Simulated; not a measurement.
## C (Fd-3m): refractive index against wavelength

The refractive index of C (Fd-3m) below the direct gap (5.59 eV on the mesh) is read from one computed spectrum, n = √(Re ε).

Cell: a, b, c = 2.522, 2.522, 2.522 Å (primitive vectors), 2 atoms.

Method: PBE, independent particles, k-mesh 14×14×14 with interpolation inside its cells, Gaussian parameter 0.1 eV.

Launch of the response step: `dft run input.yaml --threads 4 --pin off --max-ram 8192MiB --backend cpu --events-out ev --progress --plain --runs-dir out`. The run took 2 s, on 4 threads of Arm Neoverse V2, with other jobs on the host.

| wavelength (nm) | photon energy E (eV) | n |
| --- | --- | --- |
| 700 | 1.771 | 2.4708 |
| 633 | 1.959 | 2.4778 |
| 532 | 2.331 | 2.4942 |
| 450 | 2.755 | 2.5175 |
| 405 | 3.061 | 2.5378 |
| 365 | 3.397 | 2.5639 |
| 308 | 4.025 | ? |

In the single-oscillator model n² − 1 = E₀E_d/(E₀² − E²), so 1/(n² − 1) = E₀/E_d − E²/(E₀E_d) is linear in E².

Working, on the rows shown:

| x = E² (eV²) | y = 1/(n² − 1) |
| --- | --- |
| 3.13716 | 0.195892 |
| 3.83641 | 0.194572 |
| 5.43137 | 0.191533 |
| 7.59115 | 0.187343 |
| 9.37179 | 0.183809 |
| 11.5384 | 0.179418 |

Means: x̄ = 6.8177, ȳ = 0.18876. Σ(x − x̄)(y − ȳ) = -0.1053, Σ(x − x̄)² = 53.76. Slope = -0.1053 / 53.76 = -0.001958; intercept = ȳ − slope · x̄ = 0.20211. Turned back into n, the line misses the rows shown by at most 0.00061.

Question: Fill in the last column of the withheld row.

Answer: At x = 16.204 the line gives y = 0.17038, that is 2.6209. The run gave 2.6268, so the extrapolation is off by 0.0059, 4 % of the range in the table.

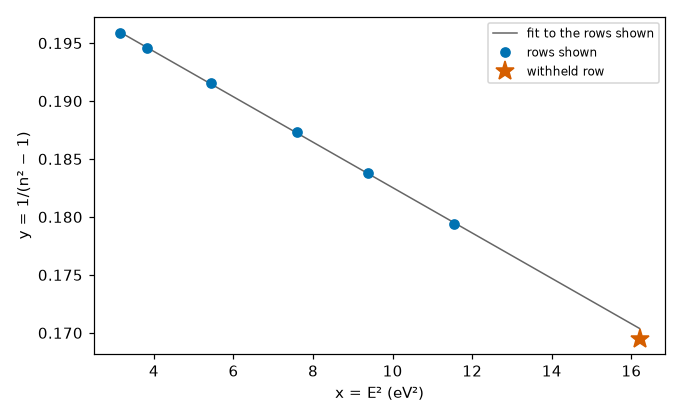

Refitted with all rows, the slope is -0.002014 and the intercept 0.20244. These give E₀ = √(intercept/−slope) = 10.03 eV and E_d = E₀/intercept = 49.5 eV; E₀ is 1.8 times the direct gap. The electronic limit at long wavelengths, without lattice vibrations, is n = √(1 + 1/intercept) = 2.437. Excitons are left out and so are local fields; PBE gaps are as a rule too small.
